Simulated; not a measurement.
**Run report: MoTe2, band-structure calculation**

- system: MoTe2 (P-6m2, 3 atoms in the cell)
- method: DFT PBE, scalar-relativistic, plane waves, PAW, no spin polarisation

The structure was made by a generator, so it may or may not be a known phase. Figures and captions count atoms from 1; the log counts them from 0 in places.

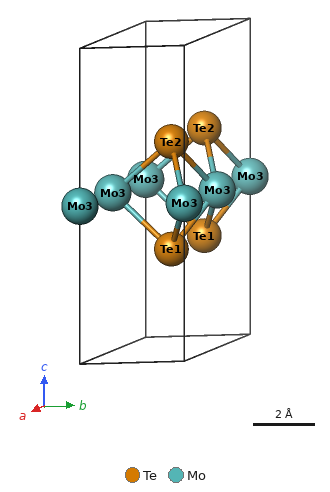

*The structure as given in the input (ball-and-stick view of the 2 × 1 repeat of the cell, with the vacuum cut short, seen slightly off an axis; atoms are numbered from 1 in the order of the input). An atom can appear more than once, as a periodic image.*

## The input
```yaml
crystal:
  lattice:
    - [3.554982923, 0.0, 0.0]
    - [-1.7774914615, 3.0787055213, 0.0]
    - [0.0, 0.0, 15.2390256742]
  atoms:
    - { symbol: Te, position: [0.3333333333, 0.6666666667, 0.88134801] }
    - { symbol: Te, position: [0.3333333333, 0.6666666667, 0.11865199] }
    - { symbol: Mo, position: [0.0, 0.0, 0.0] }
basis:
  ecutwfc: 420
kpoints:
  mp_grid: { grid: [12, 12, 2] }
  band_path:
    path:
      - [[0.0, 0.0, 0.0], [0.5, 0.0, 0.0], [0.33333333, 0.33333333, 0.0], [0.0, 0.0, 0.0], [0.0, 0.0, 0.5], [0.5, 0.0, 0.5], [0.33333333, 0.33333333, 0.5], [0.0, 0.0, 0.5]]
      - [[0.5, 0.0, 0.5], [0.5, 0.0, 0.0]]
      - [[0.33333333, 0.33333333, 0.5], [0.33333333, 0.33333333, 0.0]]
    npoints: 14
hamiltonian:
  xc: pbe
scf:
  occupations: { method: gaussian, width: 0.02 }
  n_extra_bands: 7
output:
  forces: true
  stress: true
  eigenvalues: true
  populations: true
  dos: { projected: true, de: 0.02, nscf_kmesh: { grid: [18, 18, 3] } }
  bader: true
  write_density: true
  write_potential: true
  elf: true
  volumetric_format: npy
```

Launched with:
```bash
dft run input.yaml --threads 1 --pin off --max-ram 2560MiB --backend cpu --events-out ev --progress --plain --runs-dir out
```

## The program's output
```
scf.n_extra_bands = 7 over 23 filled bands (N_el = 46.0): the run solves 30 bands
Engine: dft, x86_64-unknown-linux-gnu
Pseudopotentials: kind: paw
Pseudopotential: Te, paw, valence charge 16, recommended cutoff 420 eV (normal), Te.paw
Pseudopotential: Mo, paw, valence charge 14, recommended cutoff 420 eV (normal), Mo.paw
Functional definition: PBE
  parameter kappa = 0.804
  parameter beta = 0.06672455060314922
  exchange = pbe_x(kappa = kappa, mu = beta*pi^2/3)
  correlation = pbe_c(beta = beta)
Crystal: 3 atoms, lattice volume = 166.787 Å³
Basis set: ecut = 420 eV, 3201 PW (Γ), exchange–correlation on 48×48×216 points (8 copies of the dense FFT grid, shifted against one another)
Bands: 30, of which v1, the nominal top of the filled ones, is band 23 counted from 1 (22 counted from 0)
Symmetry: 12 space group operations
Space group: P-6m2 (ITA 187), of the structure as read, at distance tolerance 5.5e-5 Å
k-points: 38 of 288 (time reversal used)
Non-local potential: Te, projectors of the file, l = 0: 2, l = 1: 2, l = 2: 2, l = 3: 2
Non-local potential: Mo, projectors of the file, l = 0: 3, l = 1: 2, l = 2: 2, l = 3: 1
PAW form: soft (Blöchl's): semilocal exchange-correlation on the pseudo side does not see the compensation charge
PAW one-centre angular grid: Te, 590 points (default); XC on 64 Gauss nodes
PAW one-centre angular grid: Mo, 590 points (default); XC on 64 Gauss nodes
Initial density: superposition of atomic densities (neutral atoms: chi_scale 0, normalization atom), corrected by the library's trained network
Initial wavefunctions: pseudopotential atomic-orbital guess
Functional: x = pbe(κ = 0.804, μ = 0.2195149727645171), c = pbe(β = 0.06672455060314922)
SCF iter   1: F=—  HF=-18916.721899 eV  |F-HF|=—  |Δ(HF+E_count)|=         —  Δρ=3.21e-3  dr2=6.08e-3  ethr=1.77e-3  ⟨swp⟩=9.2  Hψ=5731  notcnv=0
preconditioner: auto → Resta (q_TF=auto, 2.201 Å⁻¹)  ε∞=3.2  [insulator: Δε(μ)=1.092 eV  Ē_g=8.140 eV  σ=0.020 eV  W_gap=1.00  n_scr=40 (ndim 8)  ℏωp=12.2 eV  f_vac=0.525  D(μ)=0.00/eV (n_scr^D=0)  ε∞_Penn≈3.2  vacuum switching on, ρ_ref=4.8e-3 e/Å³]
SCF iter   2: F=—  HF=-18916.726997 eV  |F-HF|=—  |Δ(HF+E_count)|=   5.10e-3  Δρ=1.74e-3  dr2=1.75e-3  ethr=1.32e-5  ⟨swp⟩=3.3  Hψ=2814  notcnv=0  defer=85
SCF iter   3: F=—  HF=-18916.729467 eV  |F-HF|=—  |Δ(HF+E_count)|=   2.47e-3  Δρ=4.16e-4  dr2=4.30e-4  ethr=3.81e-6  ⟨swp⟩=2.3  Hψ=1591  notcnv=0  defer=85
SCF iter   4: F=—  HF=-18916.729493 eV  |F-HF|=—  |Δ(HF+E_count)|=   2.54e-5  Δρ=2.72e-4  dr2=4.71e-4  ethr=9.34e-7  ⟨swp⟩=2.2  Hψ=1380  notcnv=0  defer=85
SCF iter   5: F=—  HF=-18916.729448 eV  |F-HF|=—  |Δ(HF+E_count)|=   4.43e-5  Δρ=7.26e-5  dr2=2.69e-5  ethr=9.34e-7  ⟨swp⟩=1.7  Hψ=1081  notcnv=0  defer=85
SCF iter   6: F=—  HF=-18916.729455 eV  |F-HF|=—  |Δ(HF+E_count)|=   7.01e-6  Δρ=1.38e-5  dr2=8.11e-7  ethr=5.84e-8  ⟨swp⟩=2.0  Hψ=1361  notcnv=0  defer=85
SCF iter   7: F=—  HF=-18916.729456 eV  |F-HF|=—  |Δ(HF+E_count)|=   4.38e-7  Δρ=5.84e-6  dr2=1.25e-7  ethr=1.76e-9  ⟨swp⟩=2.0  Hψ=1384  notcnv=0  defer=85
SCF iter   8: F=-18916.729456 eV  HF=-18916.729456 eV  |F-HF|=2.62e-9  |Δ(HF+E_count)|=  2.47e-10  Δρ=1.36e-6  dr2=8.28e-9  ethr=2.17e-10  ⟨swp⟩=17.2  Hψ=8216  notcnv=0
SCF 1 converged in 8 iterations: F = -18916.729456 eV  dr2 = 8.28e-9
  greatest PAW one-centre occupation: 0.998 electrons in one spin orbital (limit 2), on the Mo atom at site 2 (counted from 0), in its partial waves of l = 0
NSCF: frozen V_eff on 129 k-points
NSCF: frozen V_eff on 74 k-points
WARN: The output density's exchange-correlation potential varies sharply where the density is thin. Do not read a vacuum level from v_tot or v_xc, or from such a field of the output density. On a cell that repeats whose density bears no net charge and no dipole along the vacuum's axis use v_es (v_loc + v_h of the components); under efield.dipole_correction with no amplitude use v_es + v_field, which holds any external_charges[].barrier, or the levels of the report's work_function block, which leave it out; under a non-zero efield.amplitude the vacuum is tilted and has no level; on a cell that repeats and bears such a dipole with no correction it is tilted too, and efield.dipole_correction with no amplitude gives each side of its ramp a level where efield: is served; in a cell that repeats whose density bears a net charge (total_charge, or a fill off its count) it is curved and has none; of a slab under crystal.periodic whose density bears no net charge use v_es, which has a level on each side, short of where the two are joined; of another it falls or rises all the way out and has none; of a slab beside external_charges read slab_vacuum_level instead, which it has where they leave it neutral. The grid or the basis barely resolves most such structure, and the values can differ between equally converged runs; as a rule a tighter scf.convergence.dr2_threshold does not remove it. Where the density itself ripples (under the LDA too) a higher basis.ecutwfc lessens it. The files hold the spikes' plane waves up to the density's cutoff. Files: v_tot_of_output_density and the like, and their columns of v_z.tsv (output.write_potential); v_xc_of_output_density and the like, and their columns of v_comp_z.tsv (output.write_potential_components). Measured: with its Gaussian average of σ = 0.25 Å subtracted twice, the exchange-correlation potential is over 0.1 eV at 466 of the grid points where the equally averaged density (valence and model cores) is under 1e-3 e/Å³, and 0.519 eV at the most among them, at an averaged density of 9.6e-7 e/Å³. The input density's (outcome.potential() and, of a run that writes arrays, v_tot and v_xc) is over 0.1 eV, so measured, at 557 points of its own thin density, 0.598 eV at the most. See output.write_potential in the manual, Limitations
SCF converged after 8 iterations
Free energy (F): -18916.729456 eV
Harris-Foulkes:  -18916.729456 eV  (|F-HF|=2.62e-9)
Internal energy: -18916.729456 eV  (E = F + TS)
E sigma→0 (E₀):  -18916.729456 eV
Fermi energy:    3.393453 eV
--- Per-component energies (eV) ---
  E_band       = -1005.085773
  E_kinetic    = 802.721117
  E_local      = -21199.056864  (includes V_loc(G=0)·N_el)
  E_nonlocal   = -476.427085
  E_hartree    = 10605.009773
  E_xc         = -431.950625
  E_vxc        = -437.152186  (∫ρ·V_xc dr)
  E_paw        = -12526.918772  (= ΣΔE_a)
  E_vpaw       = -905.178735  (= ΣTr[D̂ρ^β])
  E_aug_tail   = -0.000325  (compensation charges beyond the density's cutoff)
  E_ewald      = 4309.893325
  E_smearing   = -0.000000  (= −TS)
  E_closure    = -0.000000  (closes the sum)
  Σ components = -18916.729456   (vs F -18916.729456, Δ=0.00e0)
--- Forces (eV/Å), atoms counted from 1 ---
  atom   1  Te     0.00000000    -0.00000000     0.00261824
  atom   2  Te     0.00000000    -0.00000000    -0.00261824
  atom   3  Mo    -0.00000000     0.00000000     0.00000000
  max |Σ_I F_I| component: 1.85e-17 eV/Å
--- Stress (GPa, compression-positive) ---
       -0.004018       0.000000       0.000000
        0.000000      -0.004018       0.000000
        0.000000       0.000000      -0.009218
  P = ⅓ Tr σ = -0.0058 GPa (-0.058 kbar)
--- Band table (eV; the first three rows and the last of 38) ---
  k-point 0: bands = ["-57.8374", "-33.6567", "-33.6567", "-33.6465", "-33.6465", "-33.5875", "-33.5875", "-33.5770", "-33.5770", "-33.5632", "-33.5546", "-31.9797", "-31.8540", "-31.8540", "-9.6798", "-8.7509", "-2.0608", "1.1460", "1.2175", "1.2175", "1.9835", "1.9835", "2.4031", "5.8933", "5.8933", "6.1633", "6.1633", "6.8966", "7.6678", "8.6483"]
  k-point 1: bands = ["-57.8374", "-33.6567", "-33.6567", "-33.6465", "-33.6465", "-33.5876", "-33.5876", "-33.5770", "-33.5770", "-33.5632", "-33.5546", "-31.9797", "-31.8540", "-31.8540", "-9.6798", "-8.7509", "-2.0608", "1.1458", "1.2175", "1.2175", "1.9835", "1.9835", "2.4033", "5.8933", "5.8933", "6.1633", "6.1633", "7.1327", "7.2253", "9.0424"]
  k-point 2: bands = ["-57.8369", "-33.6561", "-33.6553", "-33.6475", "-33.6453", "-33.5881", "-33.5878", "-33.5787", "-33.5771", "-33.5627", "-33.5539", "-31.9755", "-31.8624", "-31.8555", "-9.5864", "-8.6858", "-1.9574", "0.9603", "1.0058", "1.2944", "1.8581", "2.0716", "2.3939", "5.5074", "5.6209", "5.9616", "5.9748", "7.0632", "7.7852", "8.9286"]
  k-point 37: bands = ["-57.8286", "-33.6590", "-33.6399", "-33.6359", "-33.6355", "-33.6060", "-33.5955", "-33.5821", "-33.5821", "-33.5569", "-33.5435", "-31.9569", "-31.9176", "-31.9105", "-7.4620", "-7.2358", "-1.5846", "-1.4531", "-0.8915", "-0.0568", "-0.0526", "1.1310", "2.8543", "3.9326", "4.7332", "5.3511", "6.8560", "7.9307", "7.9987", "10.1836"]
--- Löwdin populations: 3 sites ---
  site symbol       q [e]
     0     Te     15.8870
     1     Te     15.8870
     2     Mo     14.0321
  spilling = 0.004214 (of n_electrons = 46.000000)
--- Bader charges: 3 sites ---
  site symbol  charge [e]  shift [e]
     0     Te     -0.3073     0.0003
     1     Te     -0.3074     0.0003
     2     Mo      0.6147     0.0006
  estimated error of the sums over rays = 6.7e-4 e
```

## File bader_charges.tsv
```
# site	symbol	x_ang	y_ang	z_ang	partial_charge_e	electrons	volume_ang3	relative_density_drop	shared_charge_e	partial_wave_shift_e
# quadrature_error_electrons = 6.7e-4
0	Te	0.0000	2.0525	13.4309	-0.30735	52.30735	34.32	-	-0.30735	0.00028
1	Te	0.0000	2.0525	1.8081	-0.30736	52.30736	34.33	-	-0.30736	0.00028
2	Mo	0.0000	0.0000	0.0000	0.61470	41.38530	16.62	-	0.61470	0.00056
```

## File populations.tsv
```
# site	symbol	l	j	q
# orbitals = lowdin
# n_electrons = 46.000000
# spilling = 0.004214
0	Te	0_5S	-	1.810444
0	Te	1_5P	-	4.078725
0	Te	2_4D	-	9.997854
1	Te	0_5S	-	1.810444
1	Te	1_5P	-	4.078725
1	Te	2_4D	-	9.997854
2	Mo	0_4S	-	1.975355
2	Mo	0_5S	-	0.556424
2	Mo	1_4P	-	5.995508
2	Mo	2_4D	-	5.504812
```

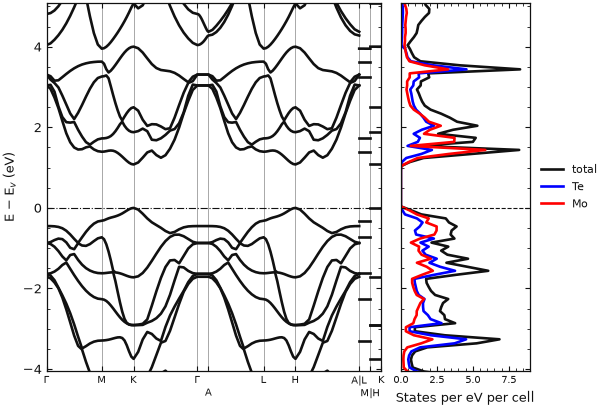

*Band structure along Γ–M–K–Γ–A–L–H–A|L–M|H–K and density of states (projected on Löwdin-orthogonalised atomic shells), with energies from the valence-band top.*

There is a gap of 1.08 eV on this path, direct, at K.

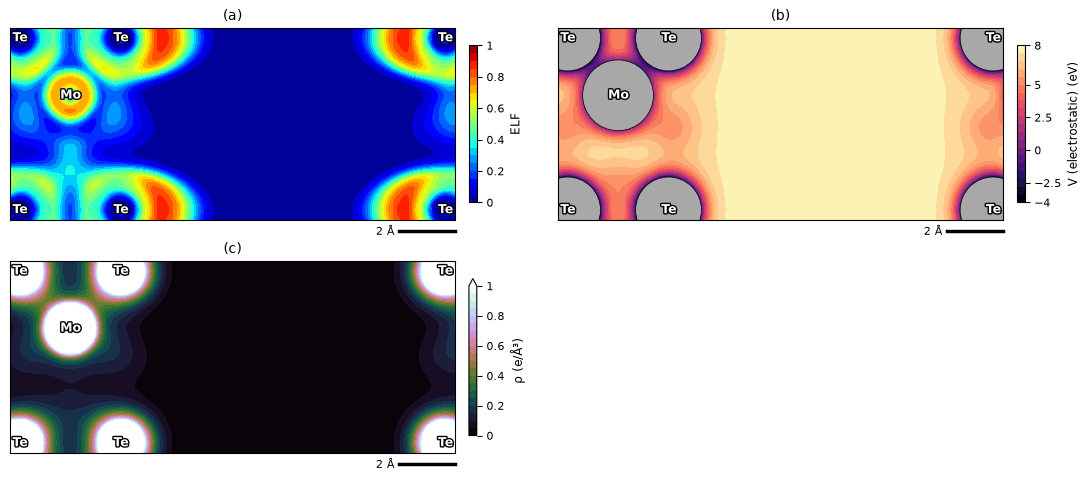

*(a) electron localisation function; (b) electrostatic potential (local pseudopotential plus Hartree) felt by an electron; (c) valence pseudo-density on the (110) plane of the conventional cell. Grey discs, where drawn, cover atomic cores.*

Te–Mo (2.74 Å): the density is about 0.44 e/Å³ at the midpoint; the ELF is about 0.55 at the midpoint. The density dies away to nearly zero in the voids. The strong features right at Mo lie inside the PAW spheres (semicore, d or f shells) and say nothing about bonding. Outside the cores the potential energy rises away from the atoms and is highest about 3.2 Å from the nearest atoms; outside the discs it spans about 12 eV, and its zero is arbitrary. In a PAW calculation such maps are meaningful between the atoms, not at the nuclei.

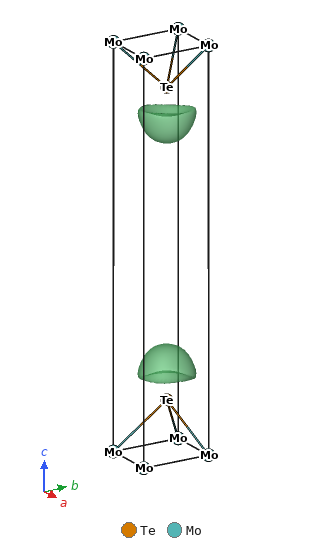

*Isosurface of the ELF at 0.7 (green), seen slightly off an axis. Core shells and regions of very low density are left out. Sticks mark near contacts. The outline is the cell set on symmetry axes.*

Values along the shortest contacts: Te–Mo (2.74 Å): the ELF is about 0.55 at the midpoint.

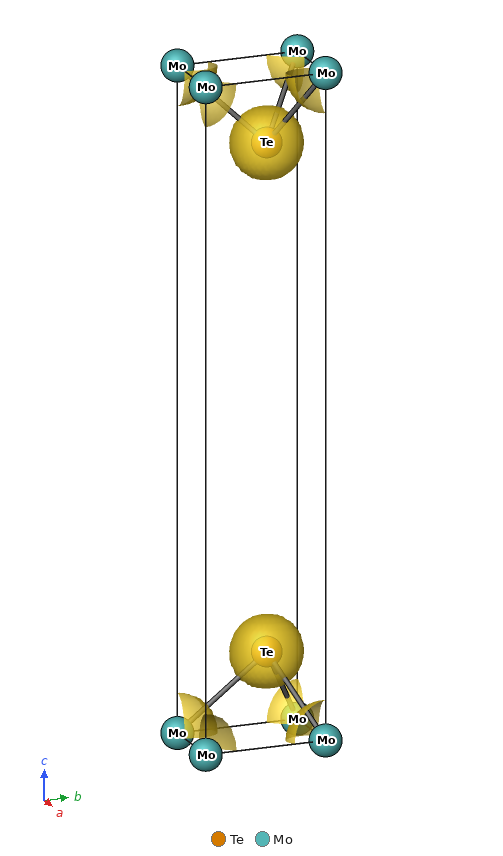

*Isosurface of the valence electron density at 1 e/Å³ (yellow), seen slightly off an axis. Sticks mark near contacts. The outline is the cell set on symmetry axes.*

At this value the density breaks into separate islands; it holds about 65 % of the electrons treated as valence (semicore included). It is pinched off along the Te–Mo (2.74 Å) contacts. On the grid the lowest density along these lines, outside the cores, is 0.44 e/Å³ (Te–Mo, 2.74 Å).

## Key numbers

```json
{"quantity": "outcome", "value": "converged"}
{"quantity": "space group (tolerance 0.01 Å)", "value": "P-6m2 (187)"}
{"quantity": "electrons treated", "value": "46"}
{"quantity": "free energy", "value": "−18916.7295 eV"}
{"quantity": "Fermi energy", "value": "3.393 eV"}
{"quantity": "gap on the k-point mesh", "value": "1.08 eV"}
{"quantity": "gap on the band path", "value": "1.08 eV"}
{"quantity": "pressure", "value": "−0.01 GPa"}
{"quantity": "largest force (length of the vector)", "value": "0.003 eV/Å"}
{"quantity": "hardware", "value": "1 thread of AMD EPYC (Zen 3), 189 GiB of memory available, shared host"}
{"quantity": "wall time", "value": "3.1 min"}
{"quantity": "peak memory", "value": "0.65 GiB"}
```

## Notes

The program warns: the exchange-correlation potential is rough where the density is thin. Spin-orbit coupling is left out, which matters for Te.
